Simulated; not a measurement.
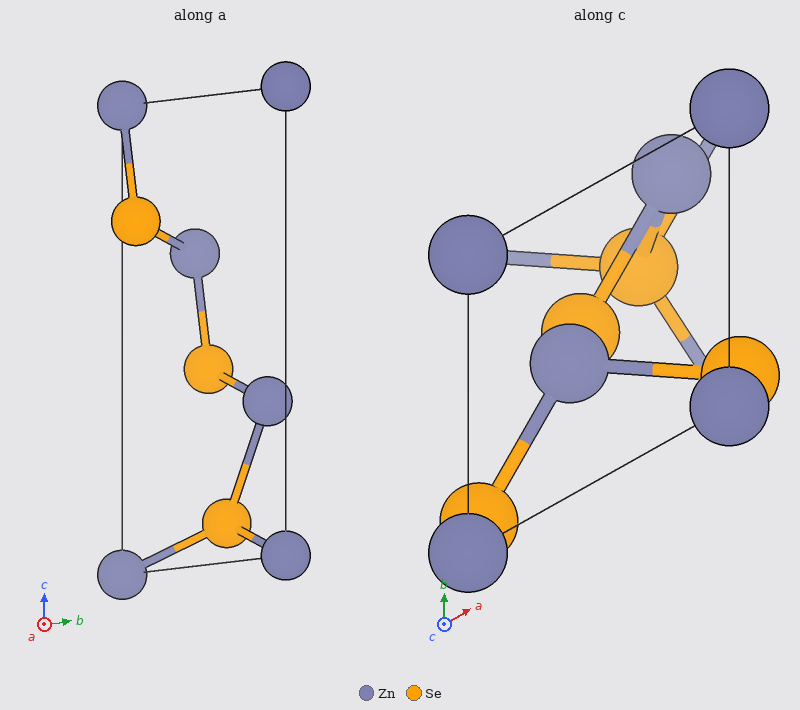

Ball-and-stick drawing of the structure, looking along the a axis and along the c axis. The outline marks the unit cell.

ZnSe, a = 4.05 Å, b = 4.05 Å, c = 10.09 Å, α = 80.36°, β = 82.30°, γ = 60.00°.

The calculation used an electronic-structure code, DFT PBE, scalar-relativistic, plane waves, PAW, with 420 eV cutoff, the zone sampled with 8×8×3 points, Gaussian smearing of 0.05 eV, no spin polarisation.

> What is the band gap, if any?

A semiconductor at this level, with a gap of 0.40 eV on the k-mesh (the true edges may lie between mesh points, so the gap can be somewhat smaller).

> What is the computed pressure?

The computed pressure is -0.2 GPa (stretched: it would shrink). The stress isn't hydrostatic: its largest component is 2.3 GPa.

The model was built from a structure as deposited in the Crystallography Open Database. The cell was then strained or its atoms displaced on purpose. An electronic-structure calculation with the program was run on it.

Cost: the PBE single point behind this (6 atoms in its input) took 19 s of wall time on 2 threads of Intel Xeon 6975P-C (Granite Rapids), with a peak memory of 0.76 GiB. The host was shared, so the time is rough. The program was a development build.
